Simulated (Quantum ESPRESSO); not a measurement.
## TiClO: parallel and opposed starts

Wanted: the moments of TiClO and the energy of each order that was tried.

Program: Quantum ESPRESSO 7.5. Level of theory: PBE with U = 3 eV on Ti d (ortho-atomic projectors); plane waves with GBRV 1.5 PBE potentials, no spin-orbit coupling. Results are calculated unless marked as measured.

The database entry behind the starting cell differs from later determinations by our own check (old inner coordinates), so it need not match the best structure at ambient conditions.

**1. The structure**

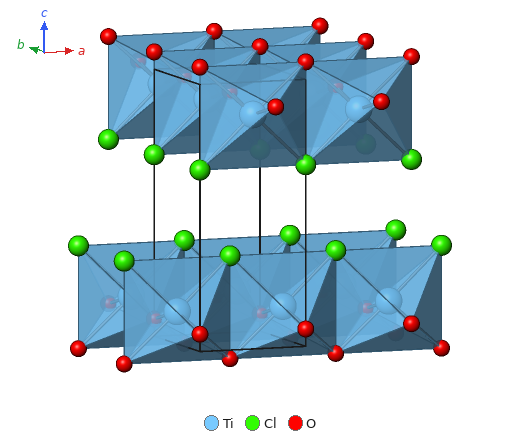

The cell as given, slightly off an axis (titanium blue, chlorine green, oxygen red). 2×2×1 cells are drawn. Some periodic images of atoms are drawn too.

The cell comes from the Crystallography Open Database.

**2. Run 1, typed as ferro ++**

The signs are those of the starting moments on the seeded atoms, the atoms that are given a moment.

pw.in

```
&CONTROL
  calculation = 'scf'
  prefix = 'pwscf'
  outdir = './tmp'
  pseudo_dir = './pseudo'
  disk_io = 'nowf'
/
&SYSTEM
  ibrav = 0
  celldm(1) = 8
  nat = 6
  ntyp = 3
  ecutwfc = 40
  ecutrho = 280
  nbnd = 36
  occupations = 'smearing'
  smearing = 'fd'
  degauss = 0.00734986
  nspin = 2
  starting_magnetization(1) = 0.0833
  starting_magnetization(2) = 0
  starting_magnetization(3) = 0
/
&ELECTRONS
  conv_thr = 1.2d-08
  electron_maxstep = 150
  mixing_beta = 0.3
/
ATOMIC_SPECIES
Ti     47.8670 ti_pbe_v1.4.uspp.F.UPF
Cl     35.4500 cl_pbe_v1.4.uspp.F.UPF
O      15.9990 o_pbe_v1.2.uspp.F.UPF
CELL_PARAMETERS alat
   0.7984092876544    0.0000000000000    0.0000000000000
   0.0000000000000    0.8952577515415    0.0000000000000
   0.0000000000000    0.0000000000000    1.8968125975931
ATOMIC_POSITIONS crystal
Ti      0.0000000000    0.5000000000    0.1220000000
Ti      0.5000000000    0.0000000000    0.8780000000
Cl      0.5000000000    0.5000000000    0.3200000000
Cl      0.0000000000    0.0000000000    0.6800000000
O       0.5000000000    0.5000000000    0.9350000000
O       0.0000000000    0.0000000000    0.0650000000
K_POINTS automatic
8 6 4 0 0 0
HUBBARD {ortho-atomic}
U Ti-3d 3.0000
```

Command:

```console
$ OMP_NUM_THREADS=1 mpirun -n 4 pw.x -nk 4 -in pw.in > pw.out
```

Log:

```text
Program PWSCF v.7.5 starts

     Message from routine setup:
     using ibrav=0 with symmetry is DISCOURAGED, use correct ibrav instead

     K-points division:     npool     =       4
     Subspace diagonalization in iterative solution of the eigenvalue problem:

     G-vector sticks info
     --------------------
     sticks:   dense  smooth     PW     G-vecs:    dense   smooth      PW
     Sum        1013     589    177                54829    23761    4033

     Using Slab Decomposition

     bravais-lattice index     =            0
     lattice parameter (alat)  =       8.0000  a.u.
     unit-cell volume          =     694.1735 (a.u.)^3
     number of atoms/cell      =            6
     number of atomic types    =            3
     number of electrons       =        50.00
     number of Kohn-Sham states=           36
     kinetic-energy cutoff     =      40.0000  Ry
     charge density cutoff     =     280.0000  Ry
     scf convergence threshold =      1.2E-08
     mixing beta               =       0.3000
     number of iterations used =            8  plain     mixing
     Exchange-correlation= SLA  PW   PBE  PBE
                           (   1   4   3   4   0   0   0)
     Hubbard projectors: ortho-atomic
     Hubbard parameters of DFT+U (Dudarev formulation) in eV:
     U(Ti-3d) =  3.0000

     Internal variables: lda_plus_u =T, lda_plus_u_kind = 0

     Internal variables: orbital_resolved =F, hub_pot_fix =F, apply_U = F

     celldm(1)=   8.000000  celldm(2)=   0.000000  celldm(3)=   0.000000
     celldm(4)=   0.000000  celldm(5)=   0.000000  celldm(6)=   0.000000

     crystal axes: (cart. coord. in units of alat)
               a(1) = (   0.798409   0.000000   0.000000 )
               a(2) = (   0.000000   0.895258   0.000000 )
               a(3) = (   0.000000   0.000000   1.896813 )

     reciprocal axes: (cart. coord. in units 2 pi/alat)
               b(1) = (  1.252490  0.000000  0.000000 )
               b(2) = (  0.000000  1.116997  0.000000 )
               b(3) = (  0.000000  0.000000  0.527200 )

     PseudoPot. # 1 for Ti read from file:
     ti_pbe_v1.4.uspp.F.UPF
     Pseudo is Ultrasoft + core correction, Zval = 12.0
     Generated by new atomic code, or converted to UPF format
     Using radial grid of  851 points,  6 beta functions with:
                l(1) =   0
                l(2) =   0
                l(3) =   1
                l(4) =   1
                l(5) =   2
                l(6) =   2
     Q(r) pseudized with  6 coefficients,  rinner =    1.000   1.000   1.000
                                                       1.000   1.000

     PseudoPot. # 2 for Cl read from file:
     cl_pbe_v1.4.uspp.F.UPF
     Pseudo is Ultrasoft + core correction, Zval =  7.0
     Generated by new atomic code, or converted to UPF format
     Using radial grid of  909 points,  6 beta functions with:
                l(1) =   0
                l(2) =   0
                l(3) =   1
                l(4) =   1
                l(5) =   2
                l(6) =   2
     Q(r) pseudized with  8 coefficients,  rinner =    1.300   1.300   1.300
                                                       1.300   1.300

     PseudoPot. # 3 for O  read from file:
     o_pbe_v1.2.uspp.F.UPF
     Pseudo is Ultrasoft + core correction, Zval =  6.0
     Generated by new atomic code, or converted to UPF format
     Using radial grid of  737 points,  5 beta functions with:
                l(1) =   0
                l(2) =   0
                l(3) =   1
                l(4) =   1
                l(5) =   2
     Q(r) pseudized with  8 coefficients,  rinner =    0.900   0.900   0.900
                                                       0.900   0.900

     atomic species   valence    mass     pseudopotential
     Ti               12.00    47.86700     Ti( 1.00)
     Cl                7.00    35.45000     Cl( 1.00)
     O                 6.00    15.99900     O ( 1.00)

     Starting magnetic structure
     atomic species   magnetization
     Ti              0.083
     Cl              0.000
     O               0.000

      8 Sym. Ops., with inversion, found ( 4 have fractional translation)

   Cartesian axes

     site n.     atom                  positions (alat units)
         1        Ti     tau(   1) = (   0.0000000   0.4476289   0.2314111  )
         2        Ti     tau(   2) = (   0.3992046   0.0000000   1.6654015  )
         3        Cl     tau(   3) = (   0.3992046   0.4476289   0.6069800  )
         4        Cl     tau(   4) = (   0.0000000   0.0000000   1.2898326  )
         5        O      tau(   5) = (   0.3992046   0.4476289   1.7735198  )
         6        O      tau(   6) = (   0.0000000   0.0000000   0.1232928  )

     number of k points=    60  Fermi-Dirac smearing, width (Ry)=  0.0073
                       cart. coord. in units 2pi/alat
        k(    1) = (   0.0000000   0.0000000   0.0000000), wk =   0.0052083
        k(    2) = (   0.0000000   0.0000000   0.1318001), wk =   0.0104167
        k(    3) = (   0.0000000   0.0000000  -0.2636001), wk =   0.0052083
        k(    4) = (   0.0000000   0.1861661   0.0000000), wk =   0.0104167
        k(    5) = (   0.0000000   0.1861661   0.1318001), wk =   0.0208333
        [... 55 further k-points ...]

     Dense  grid:    54829 G-vectors     FFT dimensions: (  36,  40,  81)

     Smooth grid:    23761 G-vectors     FFT dimensions: (  30,  30,  64)

     Check: negative core charge=   -0.000004
     Generating pointlists ...
     new r_m :   0.1900 (alat units)  1.5197 (a.u.) for type    1
     new r_m :   0.2261 (alat units)  1.8087 (a.u.) for type    2
     new r_m :   0.1900 (alat units)  1.5197 (a.u.) for type    3

     Initial potential from superposition of free atoms

     starting charge      47.9999, renormalised to      50.0000

     negative rho (up, down):  1.686E-02 1.670E-02

     STARTING HUBBARD OCCUPATIONS:

     =================== HUBBARD OCCUPATIONS ===================
     ------------------------ ATOM    1 ------------------------
     Tr[ns(  1)] (up, down, total) =   1.00000  0.00000  1.00000
     Atomic magnetic moment for atom   1 =   1.00000
     [... lines left out ...]
     ------------------------ ATOM    2 ------------------------
     Tr[ns(  2)] (up, down, total) =   1.00000  0.00000  1.00000
     Atomic magnetic moment for atom   2 =   1.00000
     [... lines left out ...]
     Number of occupied Hubbard levels =    2.0000

     Atomic wfc used for Hubbard projectors are orthogonalized

     Starting wfcs are   36 randomized atomic wfcs

     Self-consistent Calculation

     iteration #  1     ecut=    40.00 Ry     beta= 0.30
     Davidson diagonalization with overlap
     ethr =  1.00E-02,  avg # of iterations =  5.3

     =================== HUBBARD OCCUPATIONS ===================
     ------------------------ ATOM    1 ------------------------
     Tr[ns(  1)] (up, down, total) =   1.52337  0.51513  2.03850
     Atomic magnetic moment for atom   1 =   1.00823
     [... lines left out ...]
     ------------------------ ATOM    2 ------------------------
     Tr[ns(  2)] (up, down, total) =   1.52337  0.51513  2.03850
     Atomic magnetic moment for atom   2 =   1.00823
     [... lines left out ...]
     Number of occupied Hubbard levels =    4.0770

     negative rho (up, down):  1.619E-02 1.641E-02

     total energy              =    -369.81143470 Ry
     estimated scf accuracy    <       1.01599295 Ry

     total magnetization       =     1.99 Bohr mag/cell
     absolute magnetization    =     2.13 Bohr mag/cell

     iteration #  2     ecut=    40.00 Ry     beta= 0.30
     Davidson diagonalization with overlap
     ethr =  2.03E-03,  avg # of iterations =  2.7

     negative rho (up, down):  1.592E-02 1.642E-02

     total energy              =    -370.05531883 Ry
     estimated scf accuracy    <       0.11427831 Ry

     total magnetization       =     2.00 Bohr mag/cell
     absolute magnetization    =     2.19 Bohr mag/cell

     iteration #  3     ecut=    40.00 Ry     beta= 0.30
     Davidson diagonalization with overlap
     ethr =  2.29E-04,  avg # of iterations =  3.1

     negative rho (up, down):  1.557E-02 1.642E-02

     total energy              =    -370.08142376 Ry
     estimated scf accuracy    <       0.05626939 Ry

     total magnetization       =     2.00 Bohr mag/cell
     absolute magnetization    =     2.21 Bohr mag/cell

     [... further iterations left out ...]

     iteration # 11     ecut=    40.00 Ry     beta= 0.30
     Davidson diagonalization with overlap
     ethr =  9.14E-09,  avg # of iterations =  2.7

     negative rho (up, down):  1.489E-02 1.632E-02

     total energy              =    -370.13519126 Ry
     estimated scf accuracy    <       0.00000269 Ry

     total magnetization       =     2.00 Bohr mag/cell
     absolute magnetization    =     2.13 Bohr mag/cell

     iteration # 12     ecut=    40.00 Ry     beta= 0.30
     Davidson diagonalization with overlap
     ethr =  5.38E-09,  avg # of iterations =  2.0

     negative rho (up, down):  1.489E-02 1.632E-02

     total energy              =    -370.13519272 Ry
     estimated scf accuracy    <       0.00000023 Ry

     total magnetization       =     2.00 Bohr mag/cell
     absolute magnetization    =     2.13 Bohr mag/cell

     iteration # 13     ecut=    40.00 Ry     beta= 0.30
     Davidson diagonalization with overlap
     ethr =  4.66E-10,  avg # of iterations =  3.9

     negative rho (up, down):  1.489E-02 1.632E-02

     total energy              =    -370.13519295 Ry
     estimated scf accuracy    <       0.00000008 Ry

     total magnetization       =     2.00 Bohr mag/cell
     absolute magnetization    =     2.13 Bohr mag/cell

     iteration # 14     ecut=    40.00 Ry     beta= 0.30
     Davidson diagonalization with overlap
     ethr =  1.54E-10,  avg # of iterations =  2.0

     negative rho (up, down):  1.489E-02 1.632E-02

     Magnetic moment per site  (integrated on atomic sphere of radius R)
     atom   1 (R=0.190)  charge=  8.5903  magn=  0.6867
     atom   2 (R=0.190)  charge=  8.5903  magn=  0.6867
     atom   3 (R=0.226)  charge=  5.0960  magn=  0.0056
     atom   4 (R=0.226)  charge=  5.0960  magn=  0.0056
     atom   5 (R=0.190)  charge=  5.4441  magn= -0.0148
     atom   6 (R=0.190)  charge=  5.4441  magn= -0.0148

     End of self-consistent calculation

     =================== HUBBARD OCCUPATIONS ===================
     ------------------------ ATOM    1 ------------------------
     Tr[ns(  1)] (up, down, total) =   1.57100  0.57370  2.14470
     Atomic magnetic moment for atom   1 =   0.99730
     [... lines left out ...]
     ------------------------ ATOM    2 ------------------------
     Tr[ns(  2)] (up, down, total) =   1.57100  0.57370  2.14470
     Atomic magnetic moment for atom   2 =   0.99730
     [... lines left out ...]
     Number of occupied Hubbard levels =    4.2894

     Number of k-points >= 100: set verbosity='high' to print the bands.

     the Fermi energy is     7.7162 ev

!    total energy              =    -370.13519311 Ry
     estimated scf accuracy    <          5.1E-09 Ry
     smearing contrib. (-TS)   =      -0.00000273 Ry
     internal energy E=F+TS    =    -370.13519038 Ry

     The total energy is F=E-TS. E is the sum of the following terms:
     one-electron contribution =    -303.13870798 Ry
     hartree contribution      =     169.17697972 Ry
     xc contribution           =     -69.91471376 Ry
     ewald contribution        =    -166.48226139 Ry
     Hubbard energy            =       0.22351302 Ry

     total magnetization       =     2.00 Bohr mag/cell
     absolute magnetization    =     2.13 Bohr mag/cell

     convergence has been achieved in  14 iterations

=------------------------------------------------------------------------------=
   JOB DONE.
=------------------------------------------------------------------------------=
```

Elapsed: 2 min, on 4 MPI ranks of Intel Xeon at 2.70GHz, shared host; peak memory 0.77 GiB; 8 min of CPU time.

Spin moment in the atom's sphere by atom:

| atom | spin moment in the atom's sphere (μB) |
| --- | --- |
| Ti1 | 0.687 |
| Ti2 | 0.687 |
| Cl3 | 0.006 |
| Cl4 | 0.006 |
| O5 | -0.015 |
| O6 | -0.015 |

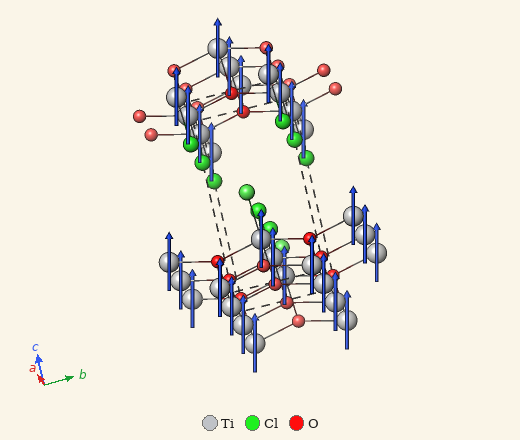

Spin moment in the atom's sphere as arrows, the longest 0.687 μB. Up and down stand for the sign. Arrows give size and sign along the axis of quantisation, drawn up and down the page. 2×1×1 cells are drawn. Some periodic images of atoms are drawn too.

Numbers from this step:

- smearing term TS: 3.72e-5 eV
- magnetization: 2 μB
- absolute magnetization: 2.131 μB
- final state: ferromagnetic

(Continued in part 2 of 3.)

[Logs and program files are shortened in this print: banners, set-up blocks, solver, clock and traceback lines can be left out without a mark of their own.]

[Logs are printed without paths, hosts, clocks, repeated set-up lines and the standing remarks that a program may print on its own settings, such as how far it seeks lower states.]

[Hosts, paths, dates, database ids (printed as entryN), source tags and the programs' standing remarks are cut or masked in the printed files.]

[Where a cell is said to come from a database of computed structures, the database is the Materials Project.]
